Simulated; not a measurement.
# Single-point calculation, with input and output: HgF2

System: HgF2 (Fm-3m, 3 atoms in the cell).
Method: DFT PBE, scalar-relativistic, plane waves, PAW; levels and slopes on a dense k mesh at the converged density, no spin polarisation.

The structure derives from an entry of the Crystallography Open Database. Figures and captions count atoms from 1; the log counts them from 0 in places.

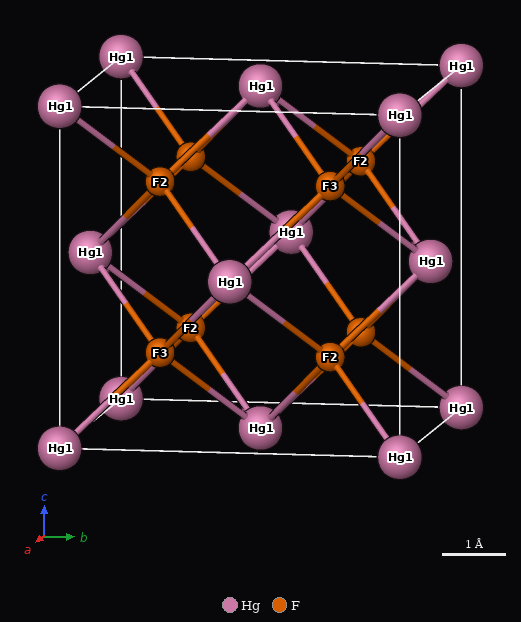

**Figure 1.** The structure (ball-and-stick view of the cell 4 times as large as that of the calculation, set on its symmetry axes, seen slightly off an axis; atoms are numbered from 1 in the order of the input).

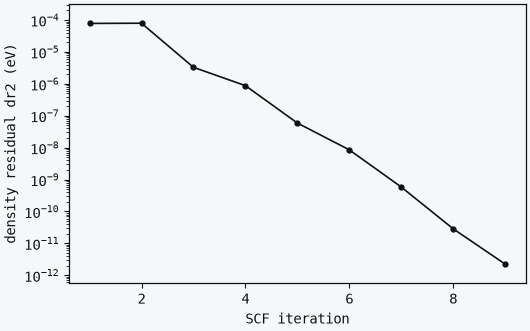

**Figure 2.** Convergence of the self-consistent field: density residual dr2 against the SCF iteration. The residual falls almost steadily, with no more than small rises.

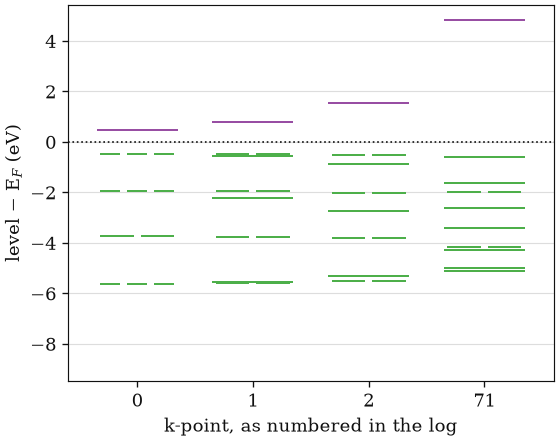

**Figure 3.** Kohn–Sham levels near the Fermi level (dotted) at the few k-points that the log prints; levels within 0.02 eV of each other stand side by side. Among these points the highest filled and lowest empty levels are 0.94 eV apart, which is the gap on the mesh.

The input and output of the run follow.

## Input
```yaml
crystal:
  lattice:
    - [0.0, 2.77, 2.77]
    - [2.77, 0.0, 2.77]
    - [2.77, 2.77, 0.0]
  atoms:
    - { symbol: Hg, position: [0.0, 0.0, 0.0] }
    - { symbol: F, position: [0.25, 0.25, 0.25] }
    - { symbol: F, position: [0.75, 0.75, 0.75] }
basis:
  ecutwfc: 420
kpoints:
  mp_grid: { grid: [12, 12, 12] }
hamiltonian:
  xc: pbe
scf:
  occupations: { method: gaussian, width: 0.05 }
output:
  forces: true
  eigenvalues: true
  eigenstates:
    nscf_kmesh: { grid: [34, 34, 34] }
    top_band: c6
    de_dk: true
    localisation: true
  stress: true
checkpoint:
  write: ck
  compress: false
  write_wavefunctions: false
  write_every: 100000
```

Launch command:
```bash
dft run input.yaml --threads 1 --pin off --max-ram 3072MiB --backend cpu --events-out ev --progress --plain --runs-dir out
```

## Log
```
Engine: dft, aarch64-unknown-linux-gnu
Pseudopotentials: kind: paw
Pseudopotential: Hg, paw, valence charge 20, recommended cutoff 420 eV (normal), Hg.paw
Pseudopotential: F, paw, valence charge 7, recommended cutoff 420 eV (normal), F.paw
Functional definition: PBE
  parameter kappa = 0.804
  parameter beta = 0.06672455060314922
  exchange = pbe_x(kappa = kappa, mu = beta*pi^2/3)
  correlation = pbe_c(beta = beta)
Crystal: 3 atoms, lattice volume = 42.508 Å³
Basis set: ecut = 420 eV, 869 PW (Γ), exchange–correlation on 54×54×54 points (8 copies of the dense FFT grid, shifted against one another)
Bands: 21, of which v1, the nominal top of the filled ones, is band 17 counted from 1 (16 counted from 0)
Symmetry: 48 space group operations
Space group: Fm-3m (ITA 225), of the structure as read, at distance tolerance 3.5e-5 Å
k-points: 72 of 1728
Non-local potential: Hg, projectors of the file, l = 0: 3, l = 1: 2, l = 2: 2, l = 3: 1
Non-local potential: F, projectors of the file, l = 0: 2, l = 1: 2, l = 2: 1
PAW form: soft (Blöchl's): semilocal exchange-correlation on the pseudo side does not see the compensation charge
PAW one-centre angular grid: Hg, 590 points (default); XC on 64 Gauss nodes
PAW one-centre angular grid: F, 110 points (default); XC on 64 Gauss nodes
Initial density: superposition of atomic densities (neutral atoms: chi_scale 0, normalization atom), corrected by the library's trained network
Initial wavefunctions: pseudopotential atomic-orbital guess
Functional: x = pbe(κ = 0.804, μ = 0.2195149727645171), c = pbe(β = 0.06672455060314922)
SCF iter   1: F=—  HF=-15428.771475 eV  |F-HF|=—  |Δ(HF+E_count)|=         —  Δρ=7.55e-4  dr2=7.86e-5  ethr=1.77e-3  ⟨swp⟩=5.8  Hψ=6247  notcnv=0
preconditioner: auto → none  [insulator: Δε(μ)=0.942 eV  Ē_g=15.013 eV  σ=0.050 eV  W_gap=1.00  n_scr=14 (ndim 8)  ℏωp=29.0 eV  f_vac=0.141  D(μ)=0.00/eV (n_scr^D=0)  ε∞_Penn≈4.7]
SCF iter   2: F=—  HF=-15428.773069 eV  |F-HF|=—  |Δ(HF+E_count)|=   1.59e-3  Δρ=6.00e-4  dr2=7.98e-5  ethr=2.31e-7  ⟨swp⟩=3.0  Hψ=3963  notcnv=0
SCF iter   3: F=—  HF=-15428.773105 eV  |F-HF|=—  |Δ(HF+E_count)|=   3.57e-5  Δρ=2.37e-4  dr2=3.31e-6  ethr=2.31e-7  ⟨swp⟩=2.1  Hψ=2057  notcnv=0
SCF iter   4: F=—  HF=-15428.773185 eV  |F-HF|=—  |Δ(HF+E_count)|=   7.99e-5  Δρ=6.55e-5  dr2=8.81e-7  ethr=9.73e-9  ⟨swp⟩=2.0  Hψ=2448  notcnv=0
SCF iter   5: F=—  HF=-15428.773188 eV  |F-HF|=—  |Δ(HF+E_count)|=   2.78e-6  Δρ=1.35e-5  dr2=5.94e-8  ethr=2.59e-9  ⟨swp⟩=2.0  Hψ=2304  notcnv=0
SCF iter   6: F=—  HF=-15428.773188 eV  |F-HF|=—  |Δ(HF+E_count)|=   1.49e-9  Δρ=4.81e-6  dr2=8.57e-9  ethr=1.75e-10  ⟨swp⟩=2.0  Hψ=2392  notcnv=0
SCF iter   7: F=—  HF=-15428.773188 eV  |F-HF|=—  |Δ(HF+E_count)|=   1.96e-9  Δρ=1.31e-6  dr2=5.86e-10  ethr=2.52e-11  ⟨swp⟩=2.4  Hψ=2011  notcnv=0
SCF iter   8: F=—  HF=-15428.773188 eV  |F-HF|=—  |Δ(HF+E_count)|=  1.09e-10  Δρ=3.02e-7  dr2=2.87e-11  ethr=1.72e-12  ⟨swp⟩=2.2  Hψ=2012  notcnv=0
SCF iter   9: F=-15428.773188 eV  HF=-15428.773188 eV  |F-HF|=5.46e-12  |Δ(HF+E_count)|=  3.64e-12  Δρ=8.51e-8  dr2=2.25e-12  ethr=1.00e-12  ⟨swp⟩=5.0  Hψ=5925  notcnv=0
SCF 1 converged in 9 iterations: F = -15428.773188 eV  dr2 = 2.25e-12
  greatest PAW one-centre occupation: 1.000 electrons in one spin orbital (limit 2), on the Hg atom at site 0 (counted from 0), in its partial waves of l = 1
NSCF: frozen V_eff on 1059 k-points
SCF converged after 9 iterations
Free energy (F): -15428.773188 eV
Harris-Foulkes:  -15428.773188 eV  (|F-HF|=5.46e-12)
Internal energy: -15428.773188 eV  (E = F + TS)
E sigma→0 (E₀):  -15428.773188 eV
Fermi energy:    7.444284 eV
--- Per-component energies (eV) ---
  E_band       = -484.656444
  E_kinetic    = 1013.363212
  E_local      = -3820.675691  (includes V_loc(G=0)·N_el)
  E_nonlocal   = 224.665166
  E_hartree    = 1566.473724
  E_xc         = -377.091178
  E_vxc        = -463.003310  (∫ρ·V_xc dr)
  E_paw        = -10345.748241  (= ΣΔE_a)
  E_vpaw       = -571.958369  (= ΣTr[D̂ρ^β])
  E_aug_tail   = 0.005081  (compensation charges beyond the density's cutoff)
  E_ewald      = -3689.765260
  E_smearing   = -0.000000  (= −TS)
  E_closure    = -0.000000  (closes the sum)
  Σ components = -15428.773188   (vs F -15428.773188, Δ=0.00e0)
--- Forces (eV/Å), atoms counted from 1 ---
  atom   1  Hg    -0.00000000    -0.00000000    -0.00000000
  atom   2  F      0.00000000    -0.00000000     0.00000000
  atom   3  F      0.00000000     0.00000000     0.00000000
  max |Σ_I F_I| component: 4.63e-18 eV/Å
--- Stress (GPa, compression-positive) ---
        5.526501      -0.000000       0.000000
       -0.000000       5.526501       0.000000
        0.000000       0.000000       5.526501
  P = ⅓ Tr σ = 5.5265 GPa (55.265 kbar)
--- Band table (eV; the first three rows and the last of 72) ---
  k-point 0: bands = ["-104.2314", "-52.7726", "-52.7726", "-52.7726", "-14.1273", "-13.2132", "1.8236", "1.8236", "1.8236", "3.6972", "3.6972", "5.4938", "5.4938", "5.4938", "6.9733", "6.9733", "6.9733", "7.9124", "18.8240", "18.8240", "18.8240"]
  k-point 1: bands = ["-104.2314", "-52.7727", "-52.7726", "-52.7726", "-14.1076", "-13.2293", "1.8560", "1.8560", "1.9066", "3.6745", "3.6745", "5.2223", "5.4840", "5.4840", "6.8816", "6.9523", "6.9523", "8.2463", "18.3394", "18.9180", "18.9180"]
  k-point 2: bands = ["-104.2314", "-52.7731", "-52.7727", "-52.7727", "-14.0513", "-13.2752", "1.9452", "1.9452", "2.1484", "3.6253", "3.6253", "4.6886", "5.4332", "5.4332", "6.5788", "6.9064", "6.9064", "9.0019", "17.4472", "19.1812", "19.1812"]
  k-point 71: bands = ["-104.2314", "-52.7741", "-52.7741", "-52.7734", "-13.6182", "-13.6182", "2.3430", "2.4517", "3.1691", "3.2693", "3.2693", "4.0232", "4.8208", "5.4586", "5.4586", "5.8182", "6.8342", "12.2711", "17.6532", "17.6532", "17.8805"]
--- Fermi surface from the table of eigenstates not read: on its mesh, or on one of the eight of every second point, the electrons fill whole bands (an insulator's do; a metal wants a denser output.eigenstates.nscf_kmesh) ---
```

## Key numbers

```json
{"quantity": "outcome", "value": "converged"}
{"quantity": "space group (tolerance 0.01 Å)", "value": "Fm-3m (225)"}
{"quantity": "electrons treated", "value": "34"}
{"quantity": "free energy", "value": "−15428.7732 eV"}
{"quantity": "Fermi energy", "value": "7.444 eV"}
{"quantity": "gap on the k-point mesh", "value": "0.94 eV"}
{"quantity": "pressure", "value": "5.53 GPa"}
{"quantity": "largest force (length of the vector)", "value": "under 0.001 eV/Å"}
{"quantity": "hardware", "value": "1 thread of Arm Neoverse V2, 24 GiB of memory available, shared host"}
{"quantity": "wall time", "value": "35 s"}
{"quantity": "peak memory", "value": "0.68 GiB"}
```

Spin–orbit coupling is left out, which matters for Hg. The cell is under a pressure of 5.5 GPa at this level, so it is not at its equilibrium volume.
